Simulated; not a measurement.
# Cost against accuracy in the optics of MoSe2 (model structure)

How far do the settings move the optical read-outs of MoSe2 (model structure)? The cell was made here by substitution or stacking, whether or not such a phase is known.

Main program and level: unnamed code; DFT, PBE, plane-wave PAW, default files, scalar-relativistic, independent-particle optical response without local fields.

## 1. The starting structure

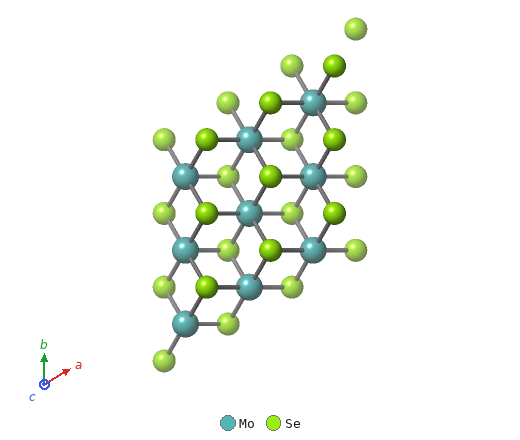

Start, viewed from above; molybdenum teal, selenium green. 3×3×1 cells are drawn. Bonds to atoms that aren't drawn are left out. Some periodic images of atoms are drawn too.

The cell holds 3 atoms: 1 Mo and 2 Se. Its edges and angles: a = 3.406 Å, b = 3.406 Å, c = 30.369 Å, α = 90.0°, β = 90.0°, γ = 60.0°. All S replaced by Se in a single layer of MoS2. Vacuum lies along c. The height across the vacuum is the one that the program set for its solve, not the one typed.

## 2. Relaxation

Spectra hang on bond lengths, so the cell is first brought to its minimum.

This step: DFT, PBE, plane-wave PAW, default files, scalar-relativistic, relaxation.

File input.yaml:

```yaml
crystal:
  lattice:
    - [3.40621154, 0.0, 0.0]
    - [1.70310577, 2.94986573, 0.0]
    - [0.0, 0.0, 19.05749833]
  atoms:
    - { symbol: Mo, position: [0.33333333, 0.33333333, 0.5] }
    - { symbol: Se, position: [0.0, 0.0, 0.41383205] }
    - { symbol: Se, position: [0.66666667, 0.66666667, 0.58616795] }
  periodic: [true, true, false]
kpoints:
  mp_grid: { grid: [9, 9, 1] }
scf:
  occupations: { method: fermi_dirac, width: 0.05 }
hamiltonian:
  xc: pbe
  pseudopotentials: { kind: paw }
output:
  forces: true
  stress: true
relax:
  f_tol: 0.02
  max_steps: 50
  cell: {}
```

Run with:

```
dft run input.yaml --threads 4 --pin off --max-ram 8192MiB --backend cpu --events-out ev --progress --plain --runs-dir out
```

Numbers of over 12 decimals in the logs are rounded to 6 here.

Output:

```text
[...]
F+E_penalty+E_count = -15895.52718616 eV   max|allowed force component| = 2.479e-3 eV/Å   (the final SCF, on the basis selected at the relaxed cell)
  cell:  # Å, volume = 284.3911 Å³
    - [3.288368, 0, 0]
    - [1.644184, 2.847811, 0]
    - [0, 0, 30.368582]
  atoms:
    - { symbol: Mo, position: [0.333333, 0.333333, 0.313770] }
    - { symbol: Se, position: [0, 0, 0.257222] }
    - { symbol: Se, position: [0.666667, 0.666667, 0.370318] }
[key lines of the parts left out:]
SCF converged after 6 iterations
Free energy (F): -15895.527186 eV
Fermi energy:    -4.606860 eV
P = ½ c Tr σ = -0.0042 N/m
```

Elapsed: 13 s, on 4 threads of Intel Xeon Platinum 8488C (Sapphire Rapids), shared host; peak memory 0.78 GiB; 25 s of CPU time.

With the open boundary the program solves in a cell lengthened to 30.4 Å along the normal; volumes below are of that cell.

Step by step:

```tsv
step	energy less that of the first step (eV)	largest force component (eV/Å)	volume (Å³)
1	0.0000	0.2218	305.14
2	-0.0623	0.2936	287.20
3	-0.0703	0.0247	284.35
4	-0.0704	0.0023	284.39
5*	-0.0698	0.0025	284.39
```

Relaxation steps marked * repeat the geometry before them on a plane-wave basis chosen anew for their cell, so energy and pressure can jump there.

Forces are held to the 12 operations that the run works with; a distortion that breaks them can't arise in this run.

```tsv
cell as run	before	after	change
a (Å)	3.406	3.288	-3.5 %
b (Å)	3.406	3.288	-3.5 %
```

The atoms that moved most (Å, along periodic axes as changes of fractional coordinates times the final cell, across vacuum about the mean position):

```tsv
atom	dx	dy	dz	length
Se2	0.000	0.000	-0.075	0.075
Se3	0.000	0.000	0.075	0.075
```

The relaxed structure:

```
Mo Se
1.0
     3.28837    0.00000    0.00000
     1.64418    2.84781    0.00000
     0.00000    0.00000   30.36858
Mo Se
1 2
Direct
  0.33333 0.33333 0.31377
  0.00000 0.00000 0.25722
  0.66667 0.66667 0.37032
```

The relaxation ends with a largest force component of 0.0025 eV/Å.

## 3. Spectrum

The spectrum is a sum over vertical transitions between filled and empty bands at the fixed density, so many empty bands are needed.

This step: DFT, PBE, plane-wave PAW, default files, scalar-relativistic, independent-particle optical response without local fields.

File input.yaml:

```yaml
crystal:
  lattice:
    - [3.28836834, 0.0, 0.0]
    - [1.64418417, 2.8478105194, 0.0]
    - [0.0, 0.0, 18.43]
  atoms:
    - { symbol: Mo, position: [0.3333333333, 0.3333333333, 0.5] }
    - { symbol: Se, position: [0.0, 0.0, 0.4068212833] }
    - { symbol: Se, position: [0.6666666667, 0.6666666667, 0.5931787167] }
kpoints:
  mp_grid: { grid: [12, 12, 1] }
scf:
  occupations: { method: fermi_dirac, width: 0.05 }
hamiltonian:
  xc: pbe
  pseudopotentials: { kind: paw }
output:
  optics:
    e_range: [0, 10]
    de: 0.05
    sigma: 0.1
    drude_damping: 0.03
    nscf_kmesh: { grid: [24, 24, 1] }
    bands: { spectra_wanted_up_to: 10 }
```

Output:

```text
[...]
Crystal: 3 atoms, lattice volume = 172.590 Å³
Basis set: ecut = 420 eV, 3445 PW (Γ)
Bands: 28, of which v1, the nominal top of the filled ones, is band 23 counted from 1 (22 counted from 0)
[...]
k-points: 19 of 144
[...]
SCF 1 converged in 9 iterations: F = -15895.519934 eV  dr2 = 9.85e-13
[...]
SCF converged after 9 iterations
Free energy (F): -15895.519934 eV
[...]
Fermi energy:    1.547998 eV
[...]
(head of the table of spectra)
# intraband_term = drude
# n_periodic_directions = 2
# eps1_interband_at_0(xx yy zz xy xz yz) = 78.992958 78.992958 4.261137 -0.000000 0.000000 0.000000
# eps1_interband_at_0_completed(xx yy zz) = 79.032842 79.032842 4.299634
# k_sum = mesh_cells
# eps2_relative_error = 0.0009
# drude_weight_relative_error = 0.0063
# eps1_interband_at_0_relative_error = 0.0037
# f_sum_interband_n_eff(xx yy zz) = 20.589923 20.589923 21.230144
# f_sum_interband_n_eff_momentum_only(xx yy zz) = 18.809841 18.809841 19.277126
# fermi_ev = 1.566798
# fermi_mp_grid = 24 24 1
# fermi_mp_shift = 0 0 0
# occupation_method = fermi_dirac
# smearing_width_ev = 5e-2
# drude_damping_ev = 3e-2
# drude_plasma_energy_squared_ev2(xx yy zz xy xz yz) = 3.475130 3.475130 0.000000 0.000000 0.000000 0.000000
# drude_plasma_energy_ev(xx yy zz) = 1.864170 1.864170 0.000000
# f_sum_intraband_n_eff(xx yy zz) = 0.434984 0.434984 0.000000
# f_sum_n_eff(xx yy zz) = 21.024908 21.024908 21.230144 of n_electrons = 46.000000
```

Elapsed: 34 s, on 4 threads; peak memory 1.7 GiB; 2.2 min of CPU time.

Read-outs, printed or worked out from the files:

```
strongest absorbance peak                           : 5.092 eV
peak absorbance                                     : 18.89 %
bands summed                                        : 51
spectra valid up to                                 : 14.60 eV
program's estimate of the k-sum error in Im epsilon : 0.09 %
electrons in the f-sum                              : 21.02
```

The absorbance of the free sheet, E ∥ x or y has structure finer than the step of the table below, so its rows give means over 0.5 eV, whole bins alone (the curve runs from 0.3 to 10 eV). Peaks (eV: height): 1.40: 15.3, 1.75: 16.5, 3.65: 14.0, 4.15: 18.1, 5.10: 18.9, 6.70: 15.2, 8.75: 13.0.

The absorbance of the free sheet, E ∥ x or y by photon energy; means over each step:

```tsv
photon energy (eV)	absorbance of the free sheet, E ∥ x or y (%)
1.0	5.07
1.5	14.2
2.0	12.8
2.5	5.67
3.0	8.96
3.5	11.5
4.0	14.2
4.5	13.6
5.0	15.9
5.5	12.6
6.0	9.07
6.5	10.5
7.0	7.65
7.5	6.52
8.0	6.30
8.5	11.3
9.0	11.9
9.5	11.1
```

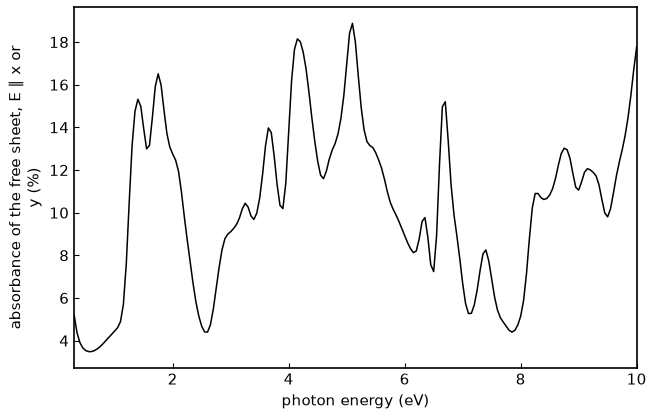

Absorbance of the free sheet, E ∥ x or y, plotted against photon energy.

## 4. Line width, 0.3 eV

The broadening is typed; it stands in for lifetimes and for the finite mesh, and it sets peak heights.

input.yaml: that of step 3 with these lines changed.

```diff
@@ -20,3 +20,3 @@
     de: 0.05
-    sigma: 0.1
+    sigma: 0.3
     drude_damping: 0.03
```

Output:

```text
[...]
Crystal: 3 atoms, lattice volume = 172.590 Å³
Basis set: ecut = 420 eV, 3445 PW (Γ)
Bands: 28, of which v1, the nominal top of the filled ones, is band 23 counted from 1 (22 counted from 0)
[...]
k-points: 19 of 144
[...]
SCF 1 converged in 9 iterations: F = -15895.519934 eV  dr2 = 9.85e-13
[...]
SCF converged after 9 iterations
Free energy (F): -15895.519934 eV
[...]
Fermi energy:    1.547998 eV
[...]
(head of the table of spectra)
# intraband_term = drude
# n_periodic_directions = 2
[...]
# eps1_interband_at_0_completed(xx yy zz) = 32.676241 32.676241 4.308464
# k_sum = mesh_cells
# eps2_relative_error = 0.0003
# drude_weight_relative_error = 0.0061
# eps1_interband_at_0_relative_error = 0.0037
# f_sum_interband_n_eff(xx yy zz) = 20.763168 20.763168 21.428929
# f_sum_interband_n_eff_momentum_only(xx yy zz) = 18.943197 18.943197 19.436307
# fermi_ev = 1.566797
# fermi_mp_grid = 24 24 1
# fermi_mp_shift = 0 0 0
# occupation_method = fermi_dirac
# smearing_width_ev = 5e-2
# drude_damping_ev = 3e-2
[...]
# drude_plasma_energy_ev(xx yy zz) = 1.864070 1.864070 0.000000
# f_sum_intraband_n_eff(xx yy zz) = 0.434938 0.434938 0.000000
# f_sum_n_eff(xx yy zz) = 21.198105 21.198105 21.428929 of n_electrons = 46.000000
```

Elapsed: 32 s, on 4 threads; peak memory 1.7 GiB; 2 min of CPU time.

Numbers from this step:

```
bands summed                                        : 53
spectra valid up to                                 : 14.95 eV
program's estimate of the k-sum error in Im epsilon : 0.03 %
electrons in the f-sum                              : 21.20
```

The absorbance of the free sheet has structure finer than the step of the table below, so its rows give means over 0.5 eV, whole bins alone (the curve runs from 0.3 to 10 eV). Peaks (eV: height): base run 1.40: 15.3, 1.75: 16.5, 3.65: 14.0, 4.15: 18.1, 5.10: 18.9, 6.70: 15.2, 8.75: 13.0; line width, 0.3 eV 1.70: 14.5, 4.20: 15.6, 5.10: 15.8, 6.70: 10.8.

The runs together. Absorbance of the free sheet against photon energy; means over each step:

```tsv
photon energy (eV)	base run (%)	line width, 0.3 eV (%)
1.0	5.07	6.05
1.5	14.2	13.1
2.0	12.8	12.5
2.5	5.67	7.03
3.0	8.96	8.58
3.5	11.5	11.2
4.0	14.2	14.2
4.5	13.6	14.2
5.0	15.9	15.2
5.5	12.6	13.0
6.0	9.07	9.55
6.5	10.5	10.0
7.0	7.65	8.44
7.5	6.52	6.26
8.0	6.30	6.84
8.5	11.3	11.0
9.0	11.9	11.8
9.5	11.1	11.8
```

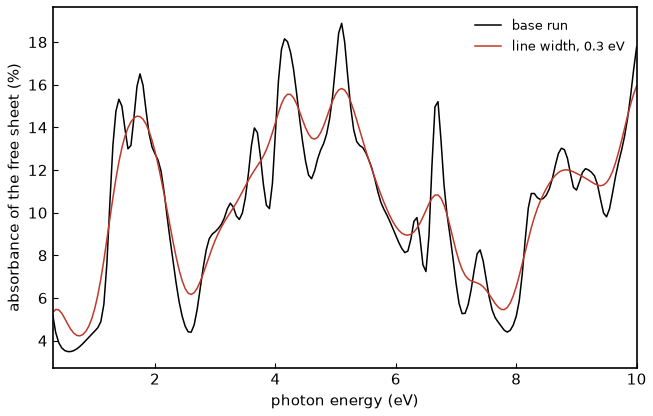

Absorbance of the free sheet, plotted against photon energy.

## 5. What came out

* strongest absorbance peak: 5.09 eV
* peak absorbance: 18.9 %

In the base run the highest peak of the absorbance, the carriers’ rise at the lowest energies apart, is 18.9 % of normally incident light, at 5.09 eV (E ∥ x, up to 10 eV). The carriers' damping of 0.03 eV is typed, not computed; it shapes the response at the lowest energies. The run has no spin polarisation; magnetic order or correlation, untested here, could change the spectrum. In the base run the cell is 18.4 Å high, and the in-plane polarisability is (ε − 1) times that height over 4π; a run in another cell uses its own height. The Fermi-Dirac width of 0.05 eV acts as an electron temperature of 580 K in the carriers' term.

[Logs are printed without paths, hosts, clocks, repeated set-up lines and the standing remarks that a program may print on its own settings, such as how far it seeks lower states.]

[Hosts, paths, dates, database ids (printed as entryN), source tags and the programs' standing remarks are cut or masked in the printed files.]
